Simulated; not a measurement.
# FeSb: single-point calculation (part 1 of 2)

- system: FeSb (P6₃/mmc, 8 atoms in the cell)
- method: DFT, PBE, plane waves, PAW, spin-polarised

The structure derives from an entry of the Crystallography Open Database.

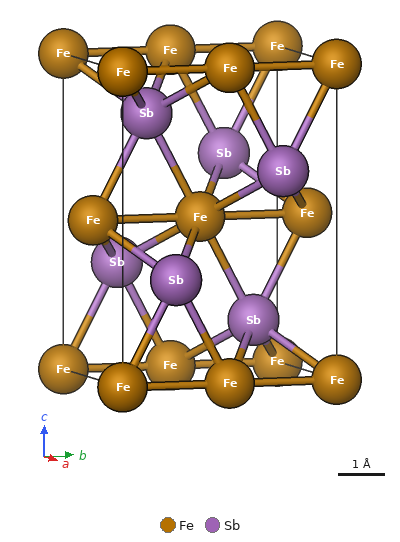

The structure as given in the input (ball-and-stick view of the cell of the calculation, seen slightly off an axis). Near neighbours in the crystal (not all of them lie inside the picture): Fe has 2 Fe at 2.51 Å and 6 Sb at 2.66 Å; Sb has 6 Fe at 2.66 Å.

### The input
```yaml
crystal:
  lattice:
    - [-4.0672027591, 0.0, 0.0]
    - [0.0, 0.0, -5.0184301297]
    - [0.0, -7.0446018235, 0.0]
  atoms:
    - { symbol: Fe, position: [0.0, 0.0, 0.0], spin: 2.5 }
    - { symbol: Fe, position: [0.0, -0.5, 0.0], spin: 2.5 }
    - { symbol: Sb, position: [0.0, -0.25, -0.3333333333] }
    - { symbol: Sb, position: [-0.5, -0.75, -0.1666666667] }
    - { symbol: Fe, position: [0.5, 0.0, 0.5], spin: -2.5 }
    - { symbol: Fe, position: [0.5, -0.5, 0.5], spin: -2.5 }
    - { symbol: Sb, position: [0.5, -0.25, 0.1666666667] }
    - { symbol: Sb, position: [0.0, -0.75, 0.3333333333] }
basis:
  ecutwfc: 300
  ecutrho_ratio: 4
kpoints:
  mp_grid: { grid: [4, 4, 2] }
hamiltonian:
  xc: pbe
scf:
  occupations: { method: gaussian, width: 0.05 }
  lower_state_search: "off"
output:
  forces: true
  stress: true
  eigenvalues: true
  populations: true
magnetization:
  spin_polarized: true
```

Run as:
```bash
dft run input.yaml --threads 1 --pin off --max-ram 2560MiB --backend cpu --events-out ev --progress --plain --runs-dir out
```

### What the program printed
```
Warning: basis.ecutwfc = 300 eV is below the records' recommended 420 eV, and the density's cutoff is lower with it unless basis.ecutrho_ratio is high enough to keep the records' density cutoff: compare with a run at a higher cutoff
Warning: basis.ecutrho_ratio = 4 (ecutrho = 1200 eV) is below the records' recommended 1680 eV
Engine: dft, aarch64-unknown-linux-gnu
Pseudopotentials: kind: paw
Pseudopotential: Fe, paw, valence charge 16, recommended cutoff 420 eV (normal), Fe.paw
Pseudopotential: Sb, paw, valence charge 15, recommended cutoff 420 eV (normal), Sb.paw
Functional definition: PBE
  parameter kappa = 0.804
  parameter beta = 0.06672455060314922
  exchange = pbe_x(kappa = kappa, mu = beta*pi^2/3)
  correlation = pbe_c(beta = beta)
Crystal: 8 atoms, lattice volume = 143.787 Å³
Basis set: ecut = 300 eV, 1719 PW (Γ), exchange–correlation on 48×60×80 points (8 copies of the dense FFT grid, shifted against one another)
Bands: 81, of which v1, the nominal top of the filled ones, is band 62 counted from 1 (61 counted from 0)
Symmetry: 8 space group operations
Space group: Pmma (ITA 51), of the structure as read, at distance tolerance 5.2e-5 Å
Magnetic group: BNS 51.301 (UNI 399), of the structure as read, at distance tolerance 5.2e-5 Å
k-points: 18 of 32
Non-local potential: Fe, projectors of the file, l = 0: 3, l = 1: 2, l = 2: 3, l = 3: 1
Non-local potential: Sb, projectors of the file, l = 0: 2, l = 1: 2, l = 2: 2, l = 3: 2
PAW form: soft (Blöchl's): semilocal exchange-correlation on the pseudo side does not see the compensation charge
PAW one-centre angular grid: Fe, 590 points (default); XC on 64 Gauss nodes
PAW one-centre angular grid: Sb, 590 points (default); XC on 64 Gauss nodes
Initial density: superposition of atomic densities (chi_scale 0.1, normalization cell)
Starting moments: Σ|m| = 10 μB on 4 of 8 sites
Starting magnetic order: antiferromagnet; a translation exchanges its spin sublattices: spin-degenerate at every k-point
Initial wavefunctions: pseudopotential atomic-orbital guess
Functional: x = pbe(κ = 0.804, μ = 0.2195149727645171), c = pbe(β = 0.06672455060314922)
SCF iter   1: F=—  HF=-43861.783243 eV  |F-HF|=—  |Δ(HF+E_count)|=         —  Δρ=7.96e-2 (↑7.96e-2 ↓7.96e-2)  dr2=3.47e1  dr2_m=2.99e0  M=0.000 μB ∫|m|=6.772 μB  β_m=0.30  ethr=3.10e-3  ⟨swp⟩=5.1  Hψ=5054  notcnv=0  defer=64
preconditioner: auto → Kerker (q_TF=auto, 2.662 Å⁻¹)  [metal: Δε(μ)=0.012 eV  Ē_g=18.148 eV  σ=0.050 eV  W_gap=0.14  n_scr=42 (ndim 8)  ℏωp=29.7 eV  f_vac=0.000  D(μ)=12.12/eV (n_scr^D=142)]
spin=Collinear: Kerker preconditioning applied to the charge; magnetization (m = ρ↑ − ρ↓) channel mixes plain (no charge-response kernel on spin).
SCF iter   2: F=—  HF=-43858.956432 eV  |F-HF|=—  |Δ(HF+E_count)|=    2.83e0  Δρ=3.45e-2 (↑3.45e-2 ↓3.45e-2)  dr2=3.07e0  dr2_m=5.80e-1  M=0.000 μB ∫|m|=7.786 μB  β_m=0.30  ethr=3.10e-3  ⟨swp⟩=2.9  Hψ=2904  notcnv=0  defer=209
SCF iter   3: F=—  HF=-43858.458478 eV  |F-HF|=—  |Δ(HF+E_count)|=   4.98e-1  Δρ=2.24e-2 (↑2.24e-2 ↓2.24e-2)  dr2=2.59e0  dr2_m=3.67e-1  M=0.000 μB ∫|m|=7.638 μB  β_m=0.30  ethr=2.47e-3  ⟨swp⟩=2.1  Hψ=1978  notcnv=0  defer=206
SCF iter   4: F=—  HF=-43857.823897 eV  |F-HF|=—  |Δ(HF+E_count)|=   6.35e-1  Δρ=7.67e-3 (↑7.67e-3 ↓7.67e-3)  dr2=1.40e-1  dr2_m=4.60e-2  M=0.000 μB ∫|m|=8.057 μB  β_m=1.00  ethr=2.09e-3  ⟨swp⟩=2.0  Hψ=1856  notcnv=0  defer=206
SCF iter   5: F=—  HF=-43857.860154 eV  |F-HF|=—  |Δ(HF+E_count)|=   3.63e-2  Δρ=3.67e-3 (↑3.67e-3 ↓3.67e-3)  dr2=7.52e-2  dr2_m=1.19e-3  M=0.000 μB ∫|m|=8.123 μB  β_m=1.00  ethr=1.13e-4  ⟨swp⟩=2.9  Hψ=2708  notcnv=0  defer=200
SCF iter   6: F=—  HF=-43857.855678 eV  |F-HF|=—  |Δ(HF+E_count)|=   4.48e-3  Δρ=1.88e-3 (↑1.88e-3 ↓1.88e-3)  dr2=7.11e-3  dr2_m=1.74e-3  M=0.000 μB ∫|m|=8.079 μB  β_m=0.30  ethr=6.06e-5  ⟨swp⟩=2.0  Hψ=2224  notcnv=0  defer=200
SCF iter   7: F=—  HF=-43857.861903 eV  |F-HF|=—  |Δ(HF+E_count)|=   6.23e-3  Δρ=1.56e-3 (↑1.56e-3 ↓1.56e-3)  dr2=3.23e-3  dr2_m=2.12e-3  M=0.000 μB ∫|m|=8.053 μB  β_m=0.30  ethr=5.73e-6  ⟨swp⟩=2.9  Hψ=2400  notcnv=0  defer=200
SCF iter   8: F=—  HF=-43857.865985 eV  |F-HF|=—  |Δ(HF+E_count)|=   4.08e-3  Δρ=1.47e-3 (↑1.47e-3 ↓1.47e-3)  dr2=2.53e-3  dr2_m=2.33e-3  M=0.000 μB ∫|m|=8.029 μB  β_m=0.30  ethr=2.61e-6  ⟨swp⟩=2.0  Hψ=2059  notcnv=0  defer=200
SCF iter   9: F=—  HF=-43857.867416 eV  |F-HF|=—  |Δ(HF+E_count)|=   1.43e-3  Δρ=1.24e-3 (↑1.24e-3 ↓1.24e-3)  dr2=7.97e-4  dr2_m=1.81e-3  M=0.000 μB ∫|m|=8.018 μB  β_m=0.30  ethr=2.04e-6  ⟨swp⟩=2.0  Hψ=2365  notcnv=0  defer=200
SCF iter  10: F=—  HF=-43857.868889 eV  |F-HF|=—  |Δ(HF+E_count)|=   1.47e-3  Δρ=1.21e-3 (↑1.21e-3 ↓1.21e-3)  dr2=2.20e-4  dr2_m=1.85e-3  M=0.000 μB ∫|m|=7.998 μB  β_m=0.30  ethr=6.43e-7  ⟨swp⟩=2.0  Hψ=1472  notcnv=0  defer=200
SCF iter  11: F=—  HF=-43857.869863 eV  |F-HF|=—  |Δ(HF+E_count)|=   9.74e-4  Δρ=1.13e-3 (↑1.13e-3 ↓1.13e-3)  dr2=1.20e-4  dr2_m=1.66e-3  M=0.000 μB ∫|m|=7.982 μB  β_m=0.30  ethr=1.77e-7  ⟨swp⟩=2.0  Hψ=1559  notcnv=0  defer=200
SCF iter  12: F=—  HF=-43857.870469 eV  |F-HF|=—  |Δ(HF+E_count)|=   6.06e-4  Δρ=1.08e-3 (↑1.08e-3 ↓1.08e-3)  dr2=2.51e-5  dr2_m=1.54e-3  M=0.000 μB ∫|m|=7.965 μB  β_m=0.30  ethr=9.70e-8  ⟨swp⟩=2.1  Hψ=1676  notcnv=0  defer=200
SCF iter  13: F=—  HF=-43857.870876 eV  |F-HF|=—  |Δ(HF+E_count)|=   4.07e-4  Δρ=9.94e-4 (↑9.94e-4 ↓9.94e-4)  dr2=5.63e-6  dr2_m=1.30e-3  M=0.000 μB ∫|m|=7.952 μB  β_m=0.30  ethr=2.02e-8  ⟨swp⟩=2.0  Hψ=2310  notcnv=0  defer=200
SCF iter  14: F=—  HF=-43857.871172 eV  |F-HF|=—  |Δ(HF+E_count)|=   2.96e-4  Δρ=9.08e-4 (↑9.08e-4 ↓9.08e-4)  dr2=1.75e-6  dr2_m=1.09e-3  M=0.000 μB ∫|m|=7.940 μB  β_m=0.30  ethr=4.54e-9  ⟨swp⟩=2.1  Hψ=2369  notcnv=0  defer=200
SCF iter  15: F=—  HF=-43857.871387 eV  |F-HF|=—  |Δ(HF+E_count)|=   2.15e-4  Δρ=8.28e-4 (↑8.28e-4 ↓8.28e-4)  dr2=8.94e-7  dr2_m=9.03e-4  M=0.000 μB ∫|m|=7.929 μB  β_m=0.30  ethr=1.41e-9  ⟨swp⟩=2.7  Hψ=2412  notcnv=0  defer=200
Mixer restart at iter 15: flushing history
spin-set hold released at iteration 15 (site moments' squared step at or under half its running peak, from the soft ceiling on): the magnetisation degrees of freedom join the quasi-Newton model from the next iteration; the mixer history was flushed
SCF iter  16: F=—  HF=-43857.871550 eV  |F-HF|=—  |Δ(HF+E_count)|=   1.63e-4  Δρ=7.68e-4 (↑7.68e-4 ↓7.68e-4)  dr2=4.31e-6  dr2_m=7.75e-4  M=0.000 μB ∫|m|=7.918 μB  β_m=0.26  ethr=7.21e-10  ⟨swp⟩=2.8  Hψ=2482  notcnv=0  defer=200
SCF iter  17: F=—  HF=-43857.871949 eV  |F-HF|=—  |Δ(HF+E_count)|=   3.99e-4  Δρ=5.38e-4 (↑5.38e-4 ↓5.38e-4)  dr2=7.06e-5  dr2_m=3.53e-4  M=0.000 μB ∫|m|=7.884 μB  β_m=0.49  ethr=7.21e-10  ⟨swp⟩=3.2  Hψ=3296  notcnv=0  defer=200
SCF iter  18: F=—  HF=-43857.872273 eV  |F-HF|=—  |Δ(HF+E_count)|=   3.25e-4  Δρ=3.76e-4 (↑3.76e-4 ↓3.76e-4)  dr2=2.45e-4  dr2_m=1.19e-4  M=0.000 μB ∫|m|=7.817 μB  β_m=0.65  ethr=7.21e-10  ⟨swp⟩=3.6  Hψ=3424  notcnv=0  defer=200
SCF iter  19: F=—  HF=-43857.872353 eV  |F-HF|=—  |Δ(HF+E_count)|=   8.00e-5  Δρ=1.82e-4 (↑1.82e-4 ↓1.82e-4)  dr2=2.16e-5  dr2_m=3.42e-5  M=0.000 μB ∫|m|=7.781 μB  β_m=0.83  ethr=7.21e-10  ⟨swp⟩=3.5  Hψ=3440  notcnv=0  defer=200
SCF iter  20: F=—  HF=-43857.872444 eV  |F-HF|=—  |Δ(HF+E_count)|=   9.07e-5  Δρ=1.16e-4 (↑1.16e-4 ↓1.16e-4)  dr2=7.05e-6  dr2_m=1.46e-5  M=0.000 μB ∫|m|=7.734 μB  β_m=0.43  ethr=7.21e-10  ⟨swp⟩=3.7  Hψ=3457  notcnv=0  defer=200
SCF iter  21: F=—  HF=-43857.872549 eV  |F-HF|=—  |Δ(HF+E_count)|=   1.05e-4  Δρ=1.79e-4 (↑1.79e-4 ↓1.79e-4)  dr2=8.34e-6  dr2_m=3.56e-5  M=0.000 μB ∫|m|=7.687 μB  β_m=0.96  ethr=7.21e-10  ⟨swp⟩=3.2  Hψ=3467  notcnv=0  defer=200
SCF iter  22: F=—  HF=-43857.872594 eV  |F-HF|=—  |Δ(HF+E_count)|=   4.44e-5  Δρ=2.22e-4 (↑2.22e-4 ↓2.22e-4)  dr2=6.44e-6  dr2_m=6.00e-5  M=0.000 μB ∫|m|=7.673 μB  β_m=0.69  ethr=7.21e-10  ⟨swp⟩=3.0  Hψ=2627  notcnv=0  defer=200
SCF iter  23: F=—  HF=-43857.872750 eV  |F-HF|=—  |Δ(HF+E_count)|=   1.56e-4  Δρ=3.41e-4 (↑3.41e-4 ↓3.41e-4)  dr2=1.33e-5  dr2_m=1.42e-4  M=0.000 μB ∫|m|=7.625 μB  β_m=0.90  ethr=7.21e-10  ⟨swp⟩=3.1  Hψ=3388  notcnv=0  defer=200  recentre
SCF iter  24: F=—  HF=-43857.872751 eV  |F-HF|=—  |Δ(HF+E_count)|=   1.31e-6  Δρ=3.45e-4 (↑3.45e-4 ↓3.45e-4)  dr2=1.34e-5  dr2_m=1.46e-4  M=0.000 μB ∫|m|=7.625 μB  β_m=0.98  ethr=7.21e-10  ⟨swp⟩=1.4  Hψ=1355  notcnv=0  defer=200
SCF iter  25: F=—  HF=-43857.872598 eV  |F-HF|=—  |Δ(HF+E_count)|=   1.53e-4  Δρ=2.46e-4 (↑2.46e-4 ↓2.46e-4)  dr2=1.04e-5  dr2_m=7.29e-5  M=0.000 μB ∫|m|=7.675 μB  β_m=1.00  ethr=7.21e-10  ⟨swp⟩=3.1  Hψ=3366  notcnv=0  defer=200
SCF iter  26: F=—  HF=-43857.872746 eV  |F-HF|=—  |Δ(HF+E_count)|=   1.47e-4  Δρ=3.21e-4 (↑3.21e-4 ↓3.21e-4)  dr2=1.07e-5  dr2_m=1.27e-4  M=0.000 μB ∫|m|=7.625 μB  β_m=0.18  ethr=7.21e-10  ⟨swp⟩=3.0  Hψ=2967  notcnv=0  defer=200
SCF iter  27: F=—  HF=-43857.872654 eV  |F-HF|=—  |Δ(HF+E_count)|=   9.22e-5  Δρ=2.06e-4 (↑2.06e-4 ↓2.06e-4)  dr2=4.83e-6  dr2_m=5.33e-5  M=0.000 μB ∫|m|=7.649 μB  β_m=0.71  ethr=7.21e-10  ⟨swp⟩=3.0  Hψ=2684  notcnv=0  defer=200
SCF iter  28: F=—  HF=-43857.872570 eV  |F-HF|=—  |Δ(HF+E_count)|=   8.40e-5  Δρ=2.03e-4 (↑2.03e-4 ↓2.03e-4)  dr2=4.91e-6  dr2_m=5.10e-5  M=0.000 μB ∫|m|=7.683 μB  β_m=0.86  ethr=7.21e-10  ⟨swp⟩=3.0  Hψ=2867  notcnv=0  defer=200
SCF iter  29: F=—  HF=-43857.872520 eV  |F-HF|=—  |Δ(HF+E_count)|=   4.98e-5  Δρ=1.60e-4 (↑1.60e-4 ↓1.60e-4)  dr2=4.41e-6  dr2_m=3.10e-5  M=0.000 μB ∫|m|=7.703 μB  β_m=0.93  ethr=7.21e-10  ⟨swp⟩=3.1  Hψ=2782  notcnv=0  defer=200
SCF iter  30: F=—  HF=-43857.872527 eV  |F-HF|=—  |Δ(HF+E_count)|=   7.54e-6  Δρ=1.72e-4 (↑1.72e-4 ↓1.72e-4)  dr2=6.37e-6  dr2_m=3.53e-5  M=0.000 μB ∫|m|=7.700 μB  β_m=0.11  ethr=7.21e-10  ⟨swp⟩=2.0  Hψ=2300  notcnv=0  defer=200
SCF iter  31: F=—  HF=-43857.872491 eV  |F-HF|=—  |Δ(HF+E_count)|=   3.63e-5  Δρ=1.14e-4 (↑1.14e-4 ↓1.14e-4)  dr2=5.16e-6  dr2_m=1.41e-5  M=0.000 μB ∫|m|=7.711 μB  β_m=0.36  ethr=7.21e-10  ⟨swp⟩=2.8  Hψ=2483  notcnv=0  defer=200
SCF iter  32: F=—  HF=-43857.872443 eV  |F-HF|=—  |Δ(HF+E_count)|=   4.81e-5  Δρ=9.45e-5 (↑9.45e-5 ↓9.45e-5)  dr2=1.76e-6  dr2_m=1.10e-5  M=0.000 μB ∫|m|=7.739 μB  β_m=0.56  ethr=7.21e-10  ⟨swp⟩=3.0  Hψ=2833  notcnv=0  defer=200
SCF iter  33: F=—  HF=-43857.872363 eV  |F-HF|=—  |Δ(HF+E_count)|=   7.96e-5  Δρ=1.68e-4 (↑1.68e-4 ↓1.68e-4)  dr2=4.68e-6  dr2_m=3.25e-5  M=0.000 μB ∫|m|=7.785 μB  β_m=1.00  ethr=7.21e-10  ⟨swp⟩=3.1  Hψ=3400  notcnv=0  defer=200  recentre
SCF iter  34: F=—  HF=-43857.872349 eV  |F-HF|=—  |Δ(HF+E_count)|=   1.41e-5  Δρ=1.70e-4 (↑1.70e-4 ↓1.70e-4)  dr2=4.32e-6  dr2_m=3.45e-5  M=0.000 μB ∫|m|=7.791 μB  β_m=0.77  ethr=7.21e-10  ⟨swp⟩=2.1  Hψ=2419  notcnv=0  defer=200
SCF iter  35: F=—  HF=-43857.872201 eV  |F-HF|=—  |Δ(HF+E_count)|=   1.48e-4  Δρ=3.18e-4 (↑3.18e-4 ↓3.18e-4)  dr2=1.16e-5  dr2_m=1.23e-4  M=0.000 μB ∫|m|=7.838 μB  β_m=0.68  ethr=7.21e-10  ⟨swp⟩=3.3  Hψ=3412  notcnv=0  defer=200  recentre
SCF iter  36: F=—  HF=-43857.872364 eV  |F-HF|=—  |Δ(HF+E_count)|=   1.62e-4  Δρ=1.66e-4 (↑1.66e-4 ↓1.66e-4)  dr2=3.29e-6  dr2_m=3.32e-5  M=0.000 μB ∫|m|=7.786 μB  β_m=0.84  ethr=7.21e-10  ⟨swp⟩=3.5  Hψ=3455  notcnv=0  defer=200
SCF iter  37: F=—  HF=-43857.872392 eV  |F-HF|=—  |Δ(HF+E_count)|=   2.86e-5  Δρ=1.64e-4 (↑1.64e-4 ↓1.64e-4)  dr2=2.82e-6  dr2_m=3.29e-5  M=0.000 μB ∫|m|=7.773 μB  β_m=0.05  ethr=7.21e-10  ⟨swp⟩=2.8  Hψ=2609  notcnv=0  defer=200
SCF iter  38: F=—  HF=-43857.872406 eV  |F-HF|=—  |Δ(HF+E_count)|=   1.38e-5  Δρ=1.65e-4 (↑1.65e-4 ↓1.65e-4)  dr2=3.50e-6  dr2_m=3.24e-5  M=0.000 μB ∫|m|=7.766 μB  β_m=0.28  ethr=7.21e-10  ⟨swp⟩=2.0  Hψ=2383  notcnv=0  defer=200
SCF iter  39: F=—  HF=-43857.872484 eV  |F-HF|=—  |Δ(HF+E_count)|=   7.83e-5  Δρ=1.85e-4 (↑1.85e-4 ↓1.85e-4)  dr2=3.70e-6  dr2_m=4.16e-5  M=0.000 μB ∫|m|=7.725 μB  β_m=0.50  ethr=7.21e-10  ⟨swp⟩=3.2  Hψ=3374  notcnv=0  defer=200
SCF iter  40: F=—  HF=-43857.872548 eV  |F-HF|=—  |Δ(HF+E_count)|=   6.34e-5  Δρ=2.26e-4 (↑2.26e-4 ↓2.26e-4)  dr2=5.46e-6  dr2_m=6.19e-5  M=0.000 μB ∫|m|=7.695 μB  β_m=0.01  ethr=7.21e-10  ⟨swp⟩=3.0  Hψ=2834  notcnv=0  defer=200
SCF iter  41: F=—  HF=-43857.872588 eV  |F-HF|=—  |Δ(HF+E_count)|=   4.08e-5  Δρ=2.58e-4 (↑2.58e-4 ↓2.58e-4)  dr2=6.13e-6  dr2_m=8.15e-5  M=0.000 μB ∫|m|=7.679 μB  β_m=0.22  ethr=7.21e-10  ⟨swp⟩=2.9  Hψ=2568  notcnv=0  defer=200
SCF iter  42: F=—  HF=-43857.872453 eV  |F-HF|=—  |Δ(HF+E_count)|=   1.35e-4  Δρ=1.74e-4 (↑1.74e-4 ↓1.74e-4)  dr2=3.55e-6  dr2_m=3.66e-5  M=0.000 μB ∫|m|=7.741 μB  β_m=0.20  ethr=7.21e-10  ⟨swp⟩=3.3  Hψ=3482  notcnv=0  defer=200
SCF iter  43: F=—  HF=-43857.872324 eV  |F-HF|=—  |Δ(HF+E_count)|=   1.29e-4  Δρ=2.39e-4 (↑2.39e-4 ↓2.39e-4)  dr2=8.88e-6  dr2_m=6.69e-5  M=0.000 μB ∫|m|=7.804 μB  β_m=0.31  ethr=7.21e-10  ⟨swp⟩=3.7  Hψ=3493  notcnv=0  defer=200
```

The run behind this (8 atoms in its input) took 89 s of wall time on one thread of Arm Neoverse V2, with a peak memory of 0.73 GiB. The host was shared with other jobs. The program was a development build.
